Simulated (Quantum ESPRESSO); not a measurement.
# Co: fixed-moment calculation

Cobalt (Co) (space group P6₃/mmc, No. 194), with a = 2.507 Å and c = 4.070 Å. The total spin moment was held at a series of values (the cell holds 2 atoms), computed with PBEsol in Quantum ESPRESSO (a plane-wave cutoff of 544 eV and 12 × 12 × 12 k-points). The second plot shows the slope dE/dM, which is the magnetic field needed to hold each moment. Energies count from the state without a moment.

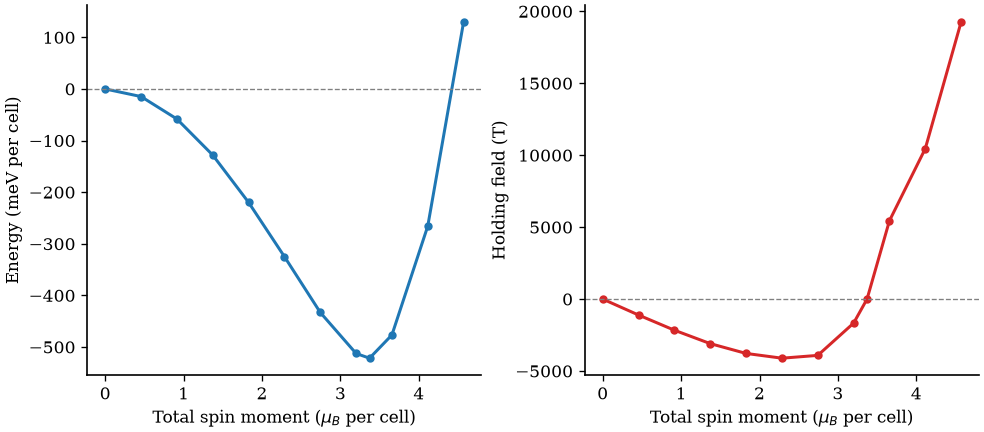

The energy falls as soon as a moment forms, so the state without spin is unstable, as by Stoner's criterion. A run with a free moment settles at 3.37 μB per cell, where the slope vanishes. The lowest point of the curve is 522 meV below the state without spin. Holding 4.57 μB would take about 19000 T, far more than any laboratory magnet gives. The real crystal is a ferromagnet.

Wall times in the study that this comes from, which may hold more runs than are used here (Quantum ESPRESSO's pw.x, SCF, PBEsol, spin-polarised, Co, 2 atoms, k-mesh 12×12×12, cutoff 544.2 eV): 12 runs, 21 to 25 s each, on 2 MPI ranks of Arm Neoverse V2, shared host.

[This study's Quantum ESPRESSO runs used version 7.5.]
